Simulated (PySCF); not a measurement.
# trifluoroacetic acid (C₂HF₃O₂): NMR shifts at several levels of theory, part 1 of 2

Aim: compute the NMR shifts of trifluoroacetic acid (C₂HF₃O₂) (`O=C(O)C(F)(F)F`) at several levels, and see how far they spread and what each costs.

Computed with PySCF 2.14.0, with density-fitted response routines of our own, on a single molecule in the gas phase. Atoms count from 0, in the outputs and in this text.

**What was measured.**

From University of Colorado NMR facility, 19F NMR Reference Standards: ¹⁹F shift of F4, F5, F6 against CFCl3 (phase not stated) -76.55 ppm.

The results are compared with them further down.

### 1 Starting geometry

8 atoms, charge 0, multiplicity 1; geometry from: GFN2-xTB.

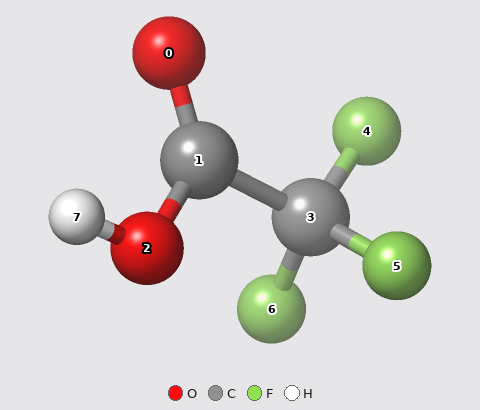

The starting geometry (oxygen red, carbon grey, fluorine green, hydrogen white), atoms numbered.

### 2 Relaxing the molecule at PBE0-D3(BJ)/def2-SVP

Job settings and geometry (Å):

```
{"job": {"xc": "PBE0", "basis": "def2-SVP", "d3": "d3bj", "grid": 1, "kind": "geom"}, "charge": 0, "multiplicity": 1}
O      0.858191     1.288407    -0.852249
C      0.551921     0.323071    -0.226779
O      1.363061    -0.563207     0.312051
C     -0.925238    -0.075287     0.075966
F     -1.781700     0.791506    -0.455146
F     -1.206610    -1.284746    -0.418859
F     -1.149622    -0.117318     1.393097
H      2.299054    -0.353014     0.147353
```

Output:

```text
step   0  E = -525.88507411  max force = 0.010568
step   1  E = -525.88503275  max force = 0.014215
step   2  E = -525.88610634  max force = 0.006105
step   3  E = -525.88628326  max force = 0.002724
step   4  E = -525.88630437  max force = 0.000987
step   5  E = -525.88630756  max force = 0.000470
step   6  E = -525.88630845  max force = 0.000586
step   7  E = -525.88631043  max force = 0.000207
optimisation converged
```

It took 24 s on 1 thread, shared host.

Step by step: (the energy doesn't fall at every step)

```
step  energy from step 0 (eV)  largest force component (eV/Å)
   0                   0.0000                          0.5434
   1                   0.0011                          0.7310
   2                  -0.0281                          0.3139
   3                  -0.0329                          0.1401
   4                  -0.0335                          0.0508
   5                  -0.0336                          0.0242
   6                  -0.0336                          0.0301
   7                  -0.0336                          0.0106
```

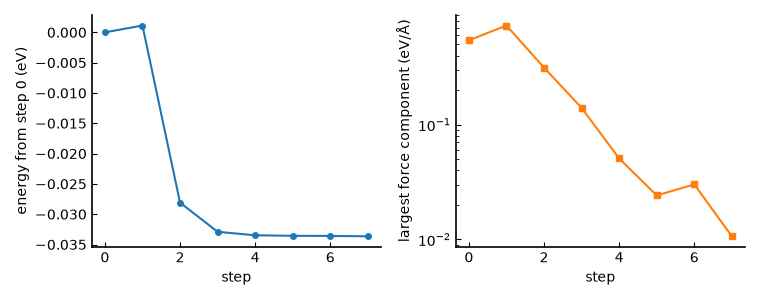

Energy and force, step by step.

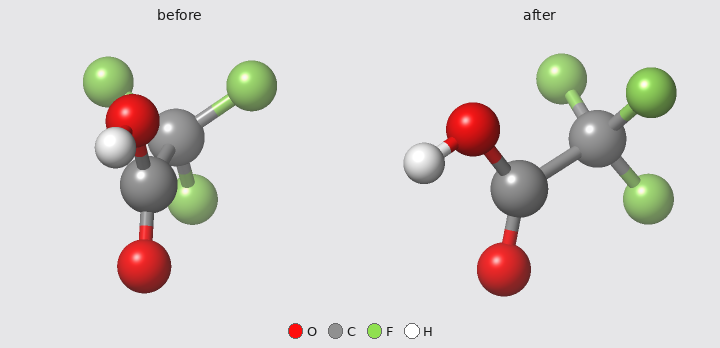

Before and after, at one scale.

Distances of close pairs at the start and the end, largest changes first:

```
 bond  before (Å)  after (Å)  change (Å)
C1–C3       1.560      1.540      -0.020
C3–F4       1.329      1.319      -0.010
C1–O2       1.317      1.326      +0.009
C3–F6       1.337      1.329      -0.007
C3–F5       1.337      1.331      -0.006
O0–C1       1.190      1.194      +0.003
O2–H7       0.973      0.971      -0.003
```

The end geometry stands in the next job.

```
                         at the end point                value
  point group (found at 0.08 Å tolerance)                   C1
rotational constants (GHz, main isotopes)  3.894, 2.518, 2.088
                        dipole moment (D)                 2.20
```

### 3 Shielding tensors: B3LYP/pcSseg-2

Job settings and geometry (Å):

```
{"job": {"kind": "nmr", "xc": "B3LYP", "basis": "pcSseg-2", "pop": false}, "charge": 0, "multiplicity": 1}
O      0.480300     1.036117    -1.318956
C      0.380826     0.171108    -0.502506
O      1.157135    -0.897905    -0.393235
C     -0.712844     0.147547     0.581310
F     -1.412465     1.265600     0.544660
F     -1.532043    -0.880445     0.372091
F     -0.172644     0.015749     1.788747
H      1.820785    -0.851463    -1.099882
```

With the program's defaults for keys left out, this is: GIAO B3LYP/pcSseg-2 NMR shielding, non-relativistic, gas phase.

Output:

```text
coarse grid: 8224 points
cycle   1  E = -526.7374651707  dE =  1.494e+00  |g| = 1.362e+00  |ddm| = 2.071e+00
cycle   2  E = -525.8628149921  dE =  8.747e-01  |g| = 2.651e+00  |ddm| = 1.776e+00
cycle   3  E = -527.0125598860  dE = -1.150e+00  |g| = 4.168e-01  |ddm| = 1.337e+00
cycle   4  E = -527.0389788263  dE = -2.642e-02  |g| = 1.729e-01  |ddm| = 2.543e-01
cycle   5  E = -527.0438992997  dE = -4.920e-03  |g| = 2.731e-02  |ddm| = 8.056e-02
cycle   6  E = -527.0440412615  dE = -1.420e-04  |g| = 7.632e-03  |ddm| = 2.158e-02
cycle   7  E = -527.0440506929  dE = -9.431e-06  |g| = 2.378e-03  |ddm| = 3.966e-03
final grid: 85016 points
cycle   8  E = -527.0311759094  dE = -7.151e-05  |g| = 5.823e-03  |ddm| = 2.716e-02
cycle   9  E = -527.0311552878  dE =  2.062e-05  |g| = 1.226e-02  |ddm| = 7.418e-03
cycle  10  E = -527.0311812807  dE = -2.599e-05  |g| = 1.070e-03  |ddm| = 5.524e-03
cycle  11  E = -527.0311814368  dE = -1.561e-07  |g| = 5.132e-04  |ddm| = 6.595e-04
cycle  12  E = -527.0311814784  dE = -4.158e-08  |g| = 8.593e-05  |ddm| = 2.096e-04
cycle  13  E = -527.0311814797  dE = -1.271e-09  |g| = 1.753e-05  |ddm| = 5.563e-05
cycle  14  E = -527.0311814797  dE = -5.684e-11  |g| = 3.478e-06  |ddm| = 1.140e-05
converged SCF energy = -527.0311814797

GIAO shielding tensors (ppm)
atom      isotropic    diamagn.    paramagn.     s11        s22        s33       span
  0 O     -105.489     393.866    -499.356   -333.239   -264.826    281.598    614.836
  1 C       11.510     253.453    -241.943    -95.464     63.577     66.416    161.880
  2 O      128.774     387.152    -258.378    -27.070    169.083    244.308    271.378
  3 C       53.526     238.265    -184.738     35.105     52.989     72.485     37.380
  4 F      260.209     467.817    -207.608    186.877    262.438    331.311    144.434
  5 F      253.167     469.010    -215.843    171.555    245.436    342.510    170.954
  6 F      255.778     468.906    -213.127    174.765    249.017    343.553    168.787
  7 H       25.118      30.070      -4.952     20.567     21.914     32.874     12.307
```

Run time: 23 s. Hardware: 1 thread, shared host.

Shifts follow as δ = σ(reference) − σ, with reference shieldings (ppm) from runs at the same level and on the same kind of geometry: ¹H TMS 31.39, ¹³C TMS 179.2, ¹⁹F CFCl3 169.7, ¹⁷O H2O 325.9. The references are single molecules in the gas phase, so shifts against H2O, NH3, PH3, H3PO4 or CFCl3 are not on the usual liquid scales and can be off by tens of ppm. Atoms listed in one row are averaged.

```csv
atoms,environment,σ (ppm),δ (ppm),measured
C1,carboxylic acid carbon,11.5,167.7,–
C3,CF3 carbon,53.5,125.7,–
H7,hydrogen on an acid hydroxyl oxygen,25.12,6.27,–
O0,carbonyl oxygen,-105.5,431.3,–
O2,acid hydroxyl oxygen,128.8,197.1,–
"F4, F5, F6",fluorine of a CF3 group,256.4,-86.6,-76.5
```

Measured data from: University of Colorado NMR facility, 19F NMR Reference Standards, against CFCl3.

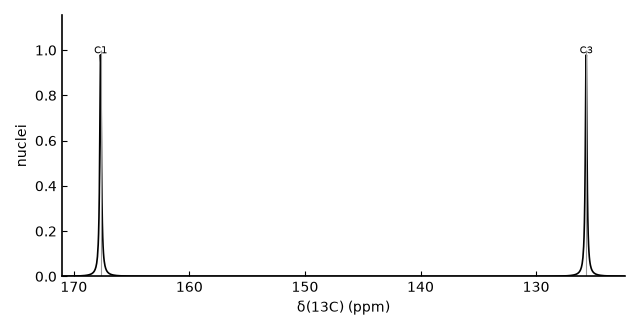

¹³C lines at the computed shifts, without couplings. Lines are broadened to a width of 0.17 ppm (Lorentzian).

### 4 Shielding tensors: BHandHLYP/pcSseg-2

Same as in step 3 but for these lines:

```diff
@@ -1,2 +1,2 @@
-{"job": {"kind": "nmr", "xc": "B3LYP", "basis": "pcSseg-2", "pop": false}, "charge": 0, "multiplicity": 1}
+{"job": {"kind": "nmr", "xc": "BHandHLYP", "basis": "pcSseg-2", "pop": false}, "charge": 0, "multiplicity": 1}
 O      0.480300     1.036117    -1.318956
```

Method: GIAO BHandHLYP/pcSseg-2 NMR shielding, non-relativistic, gas phase.

Output:

```text
coarse grid: 8224 points
cycle   1  E = -526.5121054964  dE =  1.574e+00  |g| = 1.296e+00  |ddm| = 2.051e+00
cycle   2  E = -526.2826668542  dE =  2.294e-01  |g| = 1.797e+00  |ddm| = 1.323e+00
cycle   3  E = -526.7982436757  dE = -5.156e-01  |g| = 2.024e-01  |ddm| = 8.068e-01
cycle   4  E = -526.8040257676  dE = -5.782e-03  |g| = 9.820e-02  |ddm| = 1.215e-01
cycle   5  E = -526.8056420155  dE = -1.616e-03  |g| = 1.144e-02  |ddm| = 4.536e-02
cycle   6  E = -526.8056696653  dE = -2.765e-05  |g| = 3.516e-03  |ddm| = 8.373e-03
cycle   7  E = -526.8056728692  dE = -3.204e-06  |g| = 1.553e-03  |ddm| = 3.053e-03
final grid: 85016 points
cycle   8  E = -526.7974309309  dE = -3.190e-05  |g| = 2.463e-03  |ddm| = 1.614e-02
cycle   9  E = -526.7974307058  dE =  2.251e-07  |g| = 2.780e-03  |ddm| = 2.089e-03
cycle  10  E = -526.7974319154  dE = -1.210e-06  |g| = 4.609e-04  |ddm| = 1.306e-03
cycle  11  E = -526.7974319515  dE = -3.611e-08  |g| = 2.676e-04  |ddm| = 3.149e-04
cycle  12  E = -526.7974319635  dE = -1.206e-08  |g| = 4.726e-05  |ddm| = 1.280e-04
cycle  13  E = -526.7974319642  dE = -6.164e-10  |g| = 2.282e-05  |ddm| = 3.866e-05
converged SCF energy = -526.7974319642

GIAO shielding tensors (ppm)
atom      isotropic    diamagn.    paramagn.     s11        s22        s33       span
  0 O     -107.740     393.425    -501.165   -348.929   -271.978    297.686    646.615
  1 C       15.376     252.527    -237.150    -96.728     68.134     74.724    171.452
  2 O      144.959     387.601    -242.642    -11.615    185.530    260.962    272.577
  3 C       65.372     237.750    -172.378     50.157     64.174     81.785     31.628
  4 F      278.377     467.090    -188.713    202.579    282.845    349.708    147.129
  5 F      272.713     468.142    -195.428    190.007    267.043    361.090    171.084
  6 F      274.745     468.074    -193.329    192.662    269.895    361.677    169.014
  7 H       24.995      29.652      -4.658     20.455     20.915     33.614     13.159
```

It took 24 s on 1 thread, shared host.

In short: δ C1 168.9, C3 118.9, O0 434.4, O2 181.7, H7 6.45 ppm.

### 5 NMR shieldings: LDA/pcSseg-2

Same as in step 4 but for these lines:

```diff
@@ -1,2 +1,2 @@
-{"job": {"kind": "nmr", "xc": "BHandHLYP", "basis": "pcSseg-2", "pop": false}, "charge": 0, "multiplicity": 1}
+{"job": {"kind": "nmr", "xc": "LDA", "basis": "pcSseg-2", "pop": false}, "charge": 0, "multiplicity": 1}
 O      0.480300     1.036117    -1.318956
```

Level: GIAO LDA/pcSseg-2 NMR shielding, non-relativistic, gas phase.

Output:

```text
coarse grid: 8224 points
cycle   1  E = -523.1646107231  dE =  1.400e+00  |g| = 1.302e+00  |ddm| = 2.229e+00
cycle   2  E = -521.6771792837  dE =  1.487e+00  |g| = 3.151e+00  |ddm| = 2.212e+00
cycle   3  E = -523.3628083460  dE = -1.686e+00  |g| = 6.530e-01  |ddm| = 1.868e+00
cycle   4  E = -523.4314798675  dE = -6.867e-02  |g| = 2.565e-01  |ddm| = 4.063e-01
cycle   5  E = -523.4422852685  dE = -1.081e-02  |g| = 5.909e-02  |ddm| = 1.377e-01
cycle   6  E = -523.4429786294  dE = -6.934e-04  |g| = 1.500e-02  |ddm| = 4.653e-02
cycle   7  E = -523.4430138396  dE = -3.521e-05  |g| = 6.547e-03  |ddm| = 8.283e-03
cycle   8  E = -523.4430207742  dE = -6.935e-06  |g| = 1.366e-03  |ddm| = 3.390e-03
final grid: 85016 points
cycle   9  E = -523.4228625592  dE = -9.035e-05  |g| = 5.611e-03  |ddm| = 2.652e-02
cycle  10  E = -523.4228505115  dE =  1.205e-05  |g| = 1.027e-02  |ddm| = 6.002e-03
cycle  11  E = -523.4228666770  dE = -1.617e-05  |g| = 1.571e-03  |ddm| = 4.302e-03
cycle  12  E = -523.4228669509  dE = -2.739e-07  |g| = 1.052e-03  |ddm| = 1.192e-03
cycle  13  E = -523.4228671401  dE = -1.892e-07  |g| = 2.212e-04  |ddm| = 5.040e-04
cycle  14  E = -523.4228671492  dE = -9.118e-09  |g| = 5.126e-05  |ddm| = 1.352e-04
cycle  15  E = -523.4228671496  dE = -3.638e-10  |g| = 1.819e-05  |ddm| = 2.654e-05
converged SCF energy = -523.4228671496

GIAO shielding tensors (ppm)
atom      isotropic    diamagn.    paramagn.     s11        s22        s33       span
  0 O     -108.449     394.545    -502.994   -333.409   -263.942    272.003    605.412
  1 C       10.624     255.206    -244.582    -91.231     60.000     63.104    154.336
  2 O      116.089     387.868    -271.779    -43.922    163.449    228.740    272.662
  3 C       47.678     240.429    -192.751     26.309     47.400     69.326     43.017
  4 F      242.535     467.265    -224.730    173.801    247.710    306.095    132.294
  5 F      233.628     468.267    -234.639    155.416    228.910    316.558    161.142
  6 F      236.952     468.204    -231.251    159.195    233.340    318.322    159.127
  7 H       24.432      29.782      -5.351     19.655     21.860     31.780     12.126
```

Run time: 29 s. Hardware: 1 thread, shared host.

Key values: δ C1 169.7, C3 132.6, O0 442.8, O2 218.3, H7 6.34 ppm.

(Continued in part 2 of 2.)
